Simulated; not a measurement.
**Single-point calculation, with input and output: Si**

- system: Si (Fd-3m, 2 atoms in the cell)
- method: DFT PBE, scalar-relativistic, plane waves, PAW, no spin polarisation

The structure derives from a Materials Project entry. Figures and captions count atoms from 1; the log counts them from 0 in places.

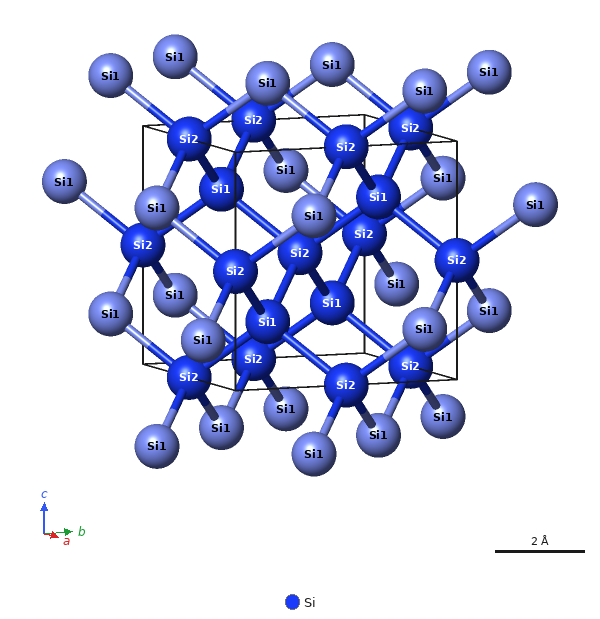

*The structure (ball-and-stick view of the cell 4 times as large as that of the calculation, set on its symmetry axes, seen slightly off an axis; neighbours outside the cell are drawn fainter; atoms are numbered from 1 in the order of the input).*

Near neighbours in the crystal (not all of them lie inside the picture): Si has 4 Si at 2.36 Å.

### The input
```yaml
crystal:
  lattice:
    - [0.0, 2.72185119, 2.72185119]
    - [2.72185119, 0.0, 2.72185119]
    - [2.72185119, 2.72185119, 0.0]
  atoms:
    - { symbol: Si, position: [0.75, 0.75, 0.75] }
    - { symbol: Si, position: [0.5, 0.5, 0.5] }
basis:
  ecutwfc: 420
kpoints:
  mp_grid: { grid: [6, 6, 6] }
hamiltonian:
  xc: pbe
scf:
  occupations: { method: gaussian, width: 0.1 }
output:
  forces: true
  stress: true
  eigenvalues: true
```

Launched with:
```bash
dft run input.yaml --threads 8 --pin off --max-ram 20480MiB --backend cpu --events-out ev --progress --plain --runs-dir out
```

### What the program printed
```
Engine: dft, x86_64-unknown-linux-gnu
Pseudopotentials: kind: paw
Pseudopotential: Si, paw, valence charge 4, recommended cutoff 420 eV (normal), Si.paw
Functional definition: PBE
  parameter kappa = 0.804
  parameter beta = 0.06672455060314922
  exchange = pbe_x(kappa = kappa, mu = beta*pi^2/3)
  correlation = pbe_c(beta = beta)
Crystal: 2 atoms, lattice volume = 40.330 Å³
Basis set: ecut = 420 eV, 749 PW (Γ), exchange–correlation on 54×54×54 points (8 copies of the dense FFT grid, shifted against one another)
Bands: 8, of which v1, the nominal top of the filled ones, is band 4 counted from 1 (3 counted from 0)
Symmetry: 48 space group operations
Space group: Fd-3m (ITA 227), of the structure as read, at distance tolerance 3.4e-5 Å
k-points: 16 of 216
Non-local potential: Si, projectors of the file, l = 0: 2, l = 1: 2, l = 2: 2
PAW form: soft (Blöchl's): semilocal exchange-correlation on the pseudo side does not see the compensation charge
PAW one-centre angular grid: Si, 110 points (default); XC on 64 Gauss nodes
Initial density: superposition of atomic densities (neutral atoms: chi_scale 0, normalization atom), corrected by the library's trained network
Initial wavefunctions: pseudopotential atomic-orbital guess
Functional: x = pbe(κ = 0.804, μ = 0.2195149727645171), c = pbe(β = 0.06672455060314922)
SCF iter   1: F=—  HF=-1271.593692 eV  |F-HF|=—  |Δ(HF+E_count)|=         —  Δρ=8.96e-4  dr2=1.62e-4  ethr=1.77e-3  ⟨swp⟩=5.5  Hψ=1098  notcnv=0
preconditioner: auto → none  [insulator: Δε(μ)=0.723 eV  Ē_g=9.446 eV  σ=0.100 eV  W_gap=1.00  n_scr=8 (ndim 8)  ℏωp=16.5 eV  f_vac=0.000  D(μ)=0.00/eV (n_scr^D=0)  ε∞_Penn≈4.1]
SCF iter   2: F=—  HF=-1271.594007 eV  |F-HF|=—  |Δ(HF+E_count)|=   3.15e-4  Δρ=3.99e-4  dr2=3.19e-5  ethr=2.03e-6  ⟨swp⟩=2.2  Hψ=320  notcnv=0
SCF iter   3: F=—  HF=-1271.594044 eV  |F-HF|=—  |Δ(HF+E_count)|=   3.78e-5  Δρ=7.63e-5  dr2=1.72e-6  ethr=3.98e-7  ⟨swp⟩=2.1  Hψ=189  notcnv=0
SCF iter   4: F=—  HF=-1271.594045 eV  |F-HF|=—  |Δ(HF+E_count)|=   3.59e-7  Δρ=3.28e-5  dr2=3.22e-7  ethr=2.15e-8  ⟨swp⟩=1.0  Hψ=128  notcnv=0
iter 5 did not close the SCF: its close was put off for the readings that it lacked (scf_convergence_deferred on its scf_iter line)
SCF iter   5: F=-1271.594045 eV  HF=-1271.594045 eV  |F-HF|=7.01e-10  |Δ(HF+E_count)|=   8.94e-8  Δρ=1.17e-6  dr2=3.10e-10  ethr=4.02e-9  ⟨swp⟩=2.4  Hψ=196  notcnv=0
SCF iter   6: F=-1271.594045 eV  HF=-1271.594045 eV  |F-HF|=1.82e-12  |Δ(HF+E_count)|=  9.30e-10  Δρ=7.81e-8  dr2=1.42e-12  ethr=3.88e-12  ⟨swp⟩=1.0  Hψ=384  notcnv=0
SCF 1 converged in 6 iterations: F = -1271.594045 eV  dr2 = 1.42e-12
  greatest PAW one-centre occupation: 0.632 electrons in one spin orbital (limit 2), on the Si atom at site 1 (counted from 0), in its partial waves of l = 0
SCF converged after 6 iterations
Free energy (F): -1271.594045 eV
Harris-Foulkes:  -1271.594045 eV  (|F-HF|=1.82e-12)
Internal energy: -1271.594045 eV  (E = F + TS)
E sigma→0 (E₀):  -1271.594045 eV
Fermi energy:    6.515569 eV
--- Per-component energies (eV) ---
  E_band       = 8.967042
  E_kinetic    = 80.715014
  E_local      = -55.345529  (includes V_loc(G=0)·N_el)
  E_nonlocal   = 51.908520
  E_hartree    = 15.060539
  E_xc         = -110.337584
  E_vxc        = -93.440099  (∫ρ·V_xc dr)
  E_paw        = -1025.609057  (= ΣΔE_a)
  E_vpaw       = -4.991959  (= ΣTr[D̂ρ^β])
  E_aug_tail   = 0.000012  (compensation charges beyond the density's cutoff)
  E_ewald      = -227.985960
  E_smearing   = -0.000000  (= −TS)
  E_closure    = 0.000000  (closes the sum)
  Σ components = -1271.594045   (vs F -1271.594045, Δ=0.00e0)
--- Forces (eV/Å), atoms counted from 1 ---
  atom   1  Si    -0.00000000     0.00000000     0.00000000
  atom   2  Si    -0.00000000    -0.00000000     0.00000000
  max |Σ_I F_I| component: 6.48e-17 eV/Å
--- Stress (GPa, compression-positive) ---
        1.405458      -0.000000       0.000000
       -0.000000       1.405458       0.000000
       -0.000000       0.000000       1.405458
  P = ⅓ Tr σ = 1.4055 GPa (14.055 kbar)
--- Band table (eV; the first three rows and the last of 16) ---
  k-point 0: bands = ["-5.7515", "6.1624", "6.1624", "6.1624", "8.7170", "8.7170", "8.7170", "9.4446"]
  k-point 1: bands = ["-5.3924", "3.7862", "5.7145", "5.7145", "8.4864", "9.3608", "9.3608", "11.5520"]
  k-point 2: bands = ["-4.3836", "0.8487", "5.1669", "5.1669", "7.8969", "9.6623", "9.6623", "13.9963"]
  k-point 15: bands = ["-1.5149", "-1.5149", "2.5448", "2.5448", "8.9080", "8.9080", "12.8946", "12.8946"]
```

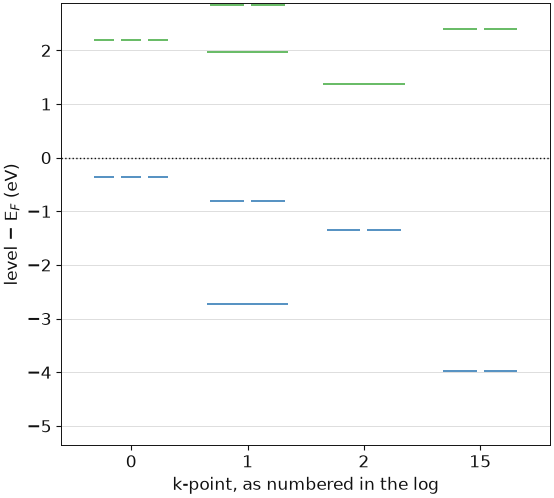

*Kohn–Sham levels near the Fermi level (dotted) at the few k-points that the log prints; levels within 0.02 eV of each other stand side by side.*

Among these points the highest filled and lowest empty levels are 1.73 eV apart; the gap on the full mesh, 0.72 eV, has an edge at a point that isn't printed.

### Key numbers

| quantity | value |
| --- | --- |
| outcome | converged |
| space group (tolerance 0.01 Å) | Fd-3m (227) |
| electrons treated | 8 |
| free energy | −1271.5940 eV |
| Fermi energy | 6.516 eV |
| gap on the k-point mesh | 0.72 eV |
| pressure | 1.41 GPa |
| largest force (length of the vector) | under 0.001 eV/Å |
| hardware | 8 threads of Intel Xeon @ 2.50GHz (Skylake/Cascade Lake), 64 GiB of memory available, shared host |
| peak memory | 0.34 GiB |

Run time: the PBE single point behind this (2 atoms in its input) took 0.37 s on 8 threads of Intel Xeon Platinum 8259CL (Skylake/Cascade Lake). The machine was shared, so the time is rough. The program was a development build.
